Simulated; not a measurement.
# Molecular dynamics, with input and output: C₃H₉NSi (part 1 of 3)

C₃H₉NSi, SMILES CC=C[SiH2]N, computed with RKS r2SCAN/def2-SVP.

The geometry comes from this level: PBE0-D4/def2-TZVP. Figures and captions count atoms from 1; the log counts them from 0 in places.

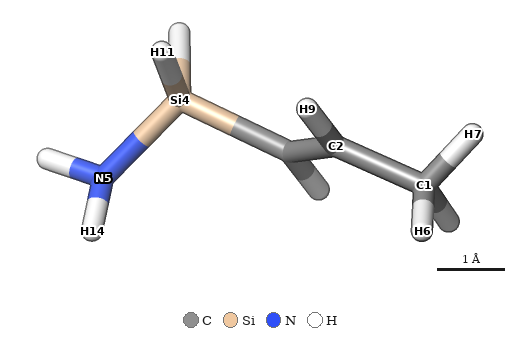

**Figure 1.** The structure as given in the input (stick view, seen at a tilt; atoms are numbered from 1 in the order of the input).

Summary:

| quantity | value |
| --- | --- |
| outcome | finished |
| mean temperature over the second half | 1139 K |
| trajectory | 30 steps, 30 fs |
| ensemble | nvt_langevin |
| temperature in the input | 1500 K |
| time step | 1 fs |
| potential energy (last step) | −12614.2483 eV |
| SCF solution under orbital rotations (last step) | stable |
| largest force (length of the vector) (last step) | 5.959 eV/Å |
| dipole moment (last step) | 1.21 D |
| hardware | 4 threads of Arm Neoverse V1, 23 GiB of memory available, shared host |
| wall time | 67 s (CPU time 4.2 min) |
| peak memory | 0.18 GiB |

Notes:

So short a trajectory is not equilibrated. The logged temperature at the start can lie below the typed one, since it is counted over all degrees of freedom.

The input:
```yaml
crystal:
  periodic: [false, false, false]
  atoms:
    - {symbol: C, position_ang: [-1.809983, 1.416454, 1.176143]}
    - {symbol: C, position_ang: [-0.612589, 0.573527, 0.904016]}
    - {symbol: C, position_ang: [-0.430428, -0.203766, -0.164316]}
    - {symbol: Si, position_ang: [1.094597, -1.224556, -0.401586]}
    - {symbol: N, position_ang: [1.839130, -0.835020, -1.903220]}
    - {symbol: H, position_ang: [-1.528832, 2.469461, 1.280826]}
    - {symbol: H, position_ang: [-2.281124, 1.126988, 2.121194]}
    - {symbol: H, position_ang: [-2.550920, 1.332019, 0.379460]}
    - {symbol: H, position_ang: [0.170208, 0.610235, 1.662803]}
    - {symbol: H, position_ang: [-1.217448, -0.230070, -0.918806]}
    - {symbol: H, position_ang: [1.933381, -0.994258, 0.816407]}
    - {symbol: H, position_ang: [0.799425, -2.682117, -0.482723]}
    - {symbol: H, position_ang: [2.455149, -1.498746, -2.343559]}
    - {symbol: H, position_ang: [2.126332, 0.110651, -2.097838]}
basis:
  gaussian: {orbitals: def2-SVP}
hamiltonian: {xc: {name: r2SCAN}}
md: {timestep: 1 fs, n_steps: 30, ensemble: nvt_langevin, temperature: 1500, initial_velocities: maxwell_boltzmann, friction: 0.01, seed: 249}
```

Run as:
```bash
dft run in.yaml --threads 4 --pin off --events-out ev --progress --plain --max-ram 10444MiB
```

Log:
```
Functional definition: r2SCAN
  name "r2SCAN"
  cite "Furness, Kaplan, Ning, Perdew & Sun, J. Phys. Chem. Lett. 11, 8208 (2020) doi:10.1021/acs.jpclett.0c02405"
  cite "Furness, Kaplan, Ning, Perdew & Sun, J. Phys. Chem. Lett. 11, 9248 (2020) doi:10.1021/acs.jpclett.0c03077"
  parent r2scan
  parameter k0 = 0.174
  parameter k1 = 0.065
  parameter a1 = 4.9479
  exchange = r2scan_x(k0 = k0, k1 = k1, a1 = a1)
  correlation = r2scan_c
1364 factors; their error is unknown
mean field evaluation 1: about -12603.4162 eV, gradient 7.4e1 eV
mean field evaluation 2: about -12588.8864 eV, gradient 1.0e2 eV
mean field evaluation 4: about -12615.9394 eV, gradient 5.7e0 eV
mean field evaluation 8: about -12616.0197 eV, gradient 2.4e-1 eV
mean field evaluation 16: about -12615.9392 eV, gradient 3.0e-4 eV
mean field -12615.93922777 eV, -463.6272152300 hartree, gradient 2.1e-5 eV, S^2 0.000000; 0 other end points of the search recorded, 0 dependent functions left out
the calculation of the forces begins
reference -12615.93923950 eV, -463.6272156608 hartree; 24, 24 occupied and 95, 95 virtual orbitals, 1364 factors
md step     0: t =     0.00 fs  T =  1392.9 K  F+E_penalty+E_count = -12615.93922777 eV  E_kin = 2.520570 eV  (29 SCF iters)
these checks for a lower state are left out or cut short: starts, cluster_reference, orbital_swaps, neighbouring_geometries, increment
1364 factors; their error is unknown
mean field -12615.54669754 eV, -463.6127900101 hartree, gradient 2.6e-5 eV, S^2 0.000000; 0 other end points of the search recorded, 0 dependent functions left out
the calculation of the forces begins
reference -12615.54670928 eV, -463.6127904415 hartree; 24, 24 occupied and 95, 95 virtual orbitals, 1364 factors
md step     1: t =     1.00 fs  T =  1280.8 K  F+E_penalty+E_count = -12615.54669754 eV  E_kin = 2.317836 eV  (30 SCF iters)
[... from here on the SCF iterations and repeated set-up lines of each step are left out, up to the last step ...]
md step     2: t =     2.00 fs  T =  1069.1 K  F+E_penalty+E_count = -12614.98125648 eV  E_kin = 1.934669 eV  (31 SCF iters)
md step     3: t =     3.00 fs  T =  1000.7 K  F+E_penalty+E_count = -12614.88358589 eV  E_kin = 1.810901 eV  (31 SCF iters)
md step     4: t =     4.00 fs  T =   972.5 K  F+E_penalty+E_count = -12614.83056811 eV  E_kin = 1.759848 eV  (31 SCF iters)
md step     5: t =     5.00 fs  T =   825.1 K  F+E_penalty+E_count = -12614.61766059 eV  E_kin = 1.493129 eV  (31 SCF iters)
md step     6: t =     6.00 fs  T =   770.7 K  F+E_penalty+E_count = -12614.45082803 eV  E_kin = 1.394748 eV  (32 SCF iters)
md step     7: t =     7.00 fs  T =   722.9 K  F+E_penalty+E_count = -12614.41416612 eV  E_kin = 1.308167 eV  (32 SCF iters)
md step     8: t =     8.00 fs  T =   844.5 K  F+E_penalty+E_count = -12614.52247355 eV  E_kin = 1.528155 eV  (33 SCF iters)
md step     9: t =     9.00 fs  T =   994.4 K  F+E_penalty+E_count = -12614.72851216 eV  E_kin = 1.799495 eV  (32 SCF iters)
md step    10: t =    10.00 fs  T =  1074.6 K  F+E_penalty+E_count = -12614.89481688 eV  E_kin = 1.944653 eV  (32 SCF iters)
md step    11: t =    11.00 fs  T =  1181.9 K  F+E_penalty+E_count = -12614.95646939 eV  E_kin = 2.138735 eV  (32 SCF iters)
md step    12: t =    12.00 fs  T =  1330.1 K  F+E_penalty+E_count = -12615.03323829 eV  E_kin = 2.406938 eV  (32 SCF iters)
md step    13: t =    13.00 fs  T =  1260.6 K  F+E_penalty+E_count = -12614.86821375 eV  E_kin = 2.281147 eV  (31 SCF iters)
md step    14: t =    14.00 fs  T =   999.2 K  F+E_penalty+E_count = -12614.55056808 eV  E_kin = 1.808160 eV  (31 SCF iters)
md step    15: t =    15.00 fs  T =   892.2 K  F+E_penalty+E_count = -12614.30273646 eV  E_kin = 1.614550 eV  (32 SCF iters)
md step    16: t =    16.00 fs  T =   812.8 K  F+E_penalty+E_count = -12614.22601437 eV  E_kin = 1.470789 eV  (32 SCF iters)
md step    17: t =    17.00 fs  T =   891.4 K  F+E_penalty+E_count = -12614.37911488 eV  E_kin = 1.613175 eV  (32 SCF iters)
md step    18: t =    18.00 fs  T =  1079.4 K  F+E_penalty+E_count = -12614.64562295 eV  E_kin = 1.953284 eV  (30 SCF iters)
md step    19: t =    19.00 fs  T =  1165.7 K  F+E_penalty+E_count = -12614.67418160 eV  E_kin = 2.109564 eV  (32 SCF iters)
md step    20: t =    20.00 fs  T =  1086.7 K  F+E_penalty+E_count = -12614.46364393 eV  E_kin = 1.966607 eV  (32 SCF iters)
md step    21: t =    21.00 fs  T =  1242.4 K  F+E_penalty+E_count = -12614.73516982 eV  E_kin = 2.248383 eV  (31 SCF iters)
md step    22: t =    22.00 fs  T =  1500.8 K  F+E_penalty+E_count = -12615.23580300 eV  E_kin = 2.715980 eV  (30 SCF iters)
md step    23: t =    23.00 fs  T =  1516.9 K  F+E_penalty+E_count = -12615.14595143 eV  E_kin = 2.745066 eV  (31 SCF iters)
md step    24: t =    24.00 fs  T =  1322.3 K  F+E_penalty+E_count = -12614.65530061 eV  E_kin = 2.392914 eV  (31 SCF iters)
md step    25: t =    25.00 fs  T =  1087.5 K  F+E_penalty+E_count = -12614.18480521 eV  E_kin = 1.967940 eV  (32 SCF iters)
md step    26: t =    26.00 fs  T =   959.5 K  F+E_penalty+E_count = -12613.98781011 eV  E_kin = 1.736394 eV  (32 SCF iters)
md step    27: t =    27.00 fs  T =  1053.7 K  F+E_penalty+E_count = -12614.11752100 eV  E_kin = 1.906882 eV  (31 SCF iters)
md step    28: t =    28.00 fs  T =  1201.5 K  F+E_penalty+E_count = -12614.40085597 eV  E_kin = 2.174289 eV  (32 SCF iters)
md step    29: t =    29.00 fs  T =  1230.0 K  F+E_penalty+E_count = -12614.50563288 eV  E_kin = 2.225816 eV  (32 SCF iters)
these checks for a lower state are left out or cut short: starts, cluster_reference, orbital_swaps, neighbouring_geometries, increment
1364 factors; their error is unknown
mean field -12614.24825515 eV, -463.5650731323 hartree, gradient 7.4e-6 eV, S^2 0.000000; 0 other end points of the search recorded, 0 dependent functions left out
the calculation of the forces begins
reference -12614.24826688 eV, -463.5650735632 hartree; 24, 24 occupied and 95, 95 virtual orbitals, 1364 factors
1364 factors; their error is unknown
mean field evaluation 256: about -12614.0746 eV, gradient 1.0e1 eV
mean field -12614.24825515 eV, -463.5650731323 hartree, gradient 2.1e-5 eV, S^2 0.000000; 1 other end points of the search recorded, 0 dependent functions left out
the calculation of the forces begins
reference -12614.24826688 eV, -463.5650735632 hartree; 24, 24 occupied and 95, 95 virtual orbitals, 1364 factors
md step    30: t =    30.00 fs  T =  1174.7 K  F+E_penalty+E_count = -12614.24825515 eV  E_kin = 2.125839 eV  (30 SCF iters)
```

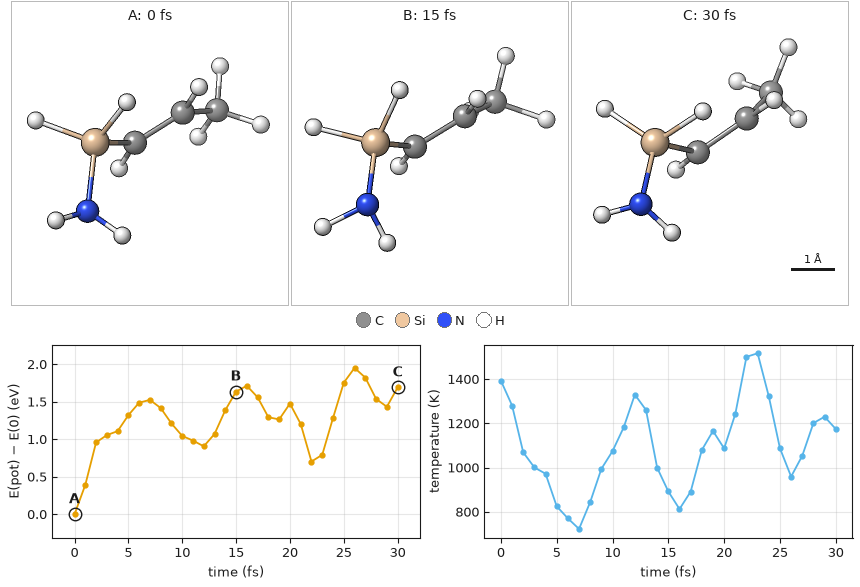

**Figure 2.** Frames of the molecular dynamics (ball-and-stick, seen at a tilt) above the curves, on which the letters mark them. The trajectory kept here has 31 frames over 30 fs. The temperature starts at 1393 K, ranges from 723 to 1517 K and averages 1139 K over the second half. The potential energy ends 1.691 eV above its first value. After an unweighted best fit of the last frame on the first, the root-mean-square displacement is 0.51 Å, and H8 has moved furthest (0.95 Å).

```
Total energy: -12614.24826688 eV, -463.5650735632 hartree
Atom 0 at    -1.957075     1.163386     1.450111 Å, force     1.014234    -3.852255     2.045676 eV/Å
Atom 1 at    -0.651850     0.779681     0.771893 Å, force    -1.812799    -0.715498    -0.612594 eV/Å
Atom 2 at    -0.589182     0.072417    -0.422827 Å, force     2.432474     0.060214     1.961241 eV/Å
Atom 3 at     0.998339    -1.093230    -0.497068 Å, force     0.595182     2.744592    -0.662228 eV/Å
Atom 4 at     2.261425    -0.901518    -1.843757 Å, force    -1.891363     0.708535     5.606534 eV/Å
Atom 5 at    -2.314514     2.048109     1.120255 Å, force    -1.445456     3.710133    -0.856460 eV/Å
Atom 6 at    -1.912576     1.078503     2.591921 Å, force     0.470223     0.791923    -1.217962 eV/Å
Atom 7 at    -2.728935     0.412714     1.293674 Å, force    -0.414254    -0.300075    -0.741285 eV/Å
Atom 8 at     0.115832     1.102646     1.499403 Å, force     0.899042    -0.773643    -1.001947 eV/Å
Atom 9 at    -1.436789    -0.134720    -1.080892 Å, force    -0.521031     0.136086     0.386091 eV/Å
Atom 10 at     1.713166    -0.458584     0.698256 Å, force    -0.204726    -0.837652    -0.180117 eV/Å
Atom 11 at     0.319635    -2.430025    -0.330461 Å, force     0.708704    -0.023462    -0.208832 eV/Å
Atom 12 at     2.207738    -1.614999    -2.454011 Å, force     0.023350    -2.642527    -3.544899 eV/Å
Atom 13 at     2.321021     0.039010    -2.139772 Å, force     0.146420     0.993629    -0.973217 eV/Å
Dipole moment:    -0.214561    -0.004012    -0.131120 e Å
```

Trajectory as extended XYZ (Å, eV, eV/Å), 31 frames, from step=0 to step=30:
```
14
Properties=species:S:1:pos:R:3:forces:R:3 step=0 time_fs=0.0 energy=-12615.93923 temperature=1392.9
C    -1.8100    1.4165    1.1761    0.1327  -0.0873  -0.0335
C    -0.6126    0.5735    0.9040   -0.2859   0.3590   0.3205
C    -0.4304   -0.2038   -0.1643    0.2296  -0.3578  -0.3069
Si    1.0946   -1.2246   -0.4016    0.0200  -0.0954   0.1131
N     1.8391   -0.8350   -1.9032   -0.1932  -0.0536  -0.1108
H    -1.5288    2.4695    1.2808    0.0580   0.2980   0.0508
H    -2.2811    1.1270    2.1212   -0.1359  -0.0550   0.2687
H    -2.5509    1.3320    0.3795   -0.2216  -0.0121  -0.2184
H     0.1702    0.6102    1.6628    0.2596   0.0268   0.2757
H    -1.2174   -0.2301   -0.9188   -0.2615  -0.0078  -0.2602
H     1.9334   -0.9943    0.8164    0.0631   0.0045   0.1590
H     0.7994   -2.6821   -0.4827   -0.0260  -0.1407   0.0049
H     2.4551   -1.4987   -2.3436    0.2403  -0.2159  -0.1768
H     2.1263    0.1107   -2.0978    0.1207   0.3373  -0.0859
14
Properties=species:S:1:pos:R:3:forces:R:3 step=1 time_fs=1.0 energy=-12615.54670 temperature=1280.8
C    -1.8202    1.4022    1.1901    0.7847   1.8880  -1.2442
C    -0.5983    0.5717    0.8997   -2.0593   0.9605  -0.2241
C    -0.4385   -0.1992   -0.1690    1.6105  -0.7199   0.1690
Si    1.0936   -1.2178   -0.4034   -0.4234  -0.8069  -0.5609
N     1.8549   -0.8423   -1.8991   -2.9935   2.2776   2.3038
H    -1.5216    2.5259    1.2679   -0.4474  -1.5843   0.0863
H    -2.2623    1.1098    2.1216   -0.4267  -0.1529   1.0360
H    -2.5994    1.3502    0.4036    0.2522  -0.1527   0.1132
H     0.1346    0.6772    1.6586    1.2542  -0.2086   0.9240
H    -1.1627   -0.2439   -0.9444   -1.2045   0.0718  -0.8116
H     1.9001   -1.0443    0.7971    0.4811   0.1594   0.7547
H     0.8217   -2.7045   -0.5439   -0.0531   0.2925   0.1443
H     2.3871   -1.4860   -2.3183    2.7711  -3.0344  -2.2545
H     2.0802    0.1008   -2.0987    0.4540   1.0096  -0.4361
14
Properties=species:S:1:pos:R:3:forces:R:3 step=2 time_fs=2.0 energy=-12614.98126 temperature=1069.1
C    -1.8308    1.3895    1.2043    1.1759   3.0842  -2.4306
C    -0.5860    0.5720    0.8956   -3.1958   1.3106  -0.5198
C    -0.4441   -0.1963   -0.1741    2.3914  -0.9000   0.4324
Si    1.0920   -1.2120   -0.4072   -0.8179  -1.4624  -1.1849
N     1.8687   -0.8480   -1.8929   -3.8974   3.6282   3.5208
H    -1.5135    2.5705    1.2532   -0.7373  -2.6134   0.2540
H    -2.2395    1.0892    2.1279   -0.6823  -0.2323   1.7218
H    -2.6474    1.3761    0.4293    0.6957  -0.3395   0.4064
H     0.1121    0.7405    1.6611    1.7371  -0.3677   1.1554
H    -1.1231   -0.2585   -0.9738   -1.6766   0.1330  -1.0142
H     1.8664   -1.0921    0.7799    0.8906   0.2586   1.3737
H     0.8429   -2.7256   -0.6076   -0.1018   0.6587   0.3040
H     2.3436   -1.5024   -2.3129    3.5980  -4.3071  -3.3091
H     2.0346    0.1003   -2.1002    0.6203   1.1490  -0.7098
14
Properties=species:S:1:pos:R:3:forces:R:3 step=3 time_fs=3.0 energy=-12614.88359 temperature=1000.7
C    -1.8423    1.3805    1.2178    1.2816   3.4346  -2.8433
C    -0.5787    0.5737    0.8906   -3.5042   1.6447  -0.2016
C    -0.4470   -0.1940   -0.1797    2.3936  -1.0292   0.0645
Si    1.0885   -1.2088   -0.4120   -0.9857  -1.9353  -1.5345
N     1.8804   -0.8506   -1.8840   -1.9522   1.6778   2.0459
H    -1.5141    2.5831    1.2389   -0.8268  -2.8987   0.4540
H    -2.2180    1.0669    2.1494   -0.6834  -0.1637   1.7986
H    -2.6869    1.3994    0.4610    0.8999  -0.5348   0.5074
H     0.1035    0.8010    1.6712    1.5591  -0.6109   0.7359
H    -1.1017   -0.2756   -1.0126   -1.4975   0.2245  -0.5399
H     1.8382   -1.1383    0.7733    1.1217   0.2837   1.7632
H     0.8611   -2.7413   -0.6692   -0.1767   0.8928   0.4599
H     2.3324   -1.5613   -2.3376    1.6901  -1.7272  -1.8520
H     1.9916    0.1098   -2.1032    0.6803   0.7417  -0.8583
```
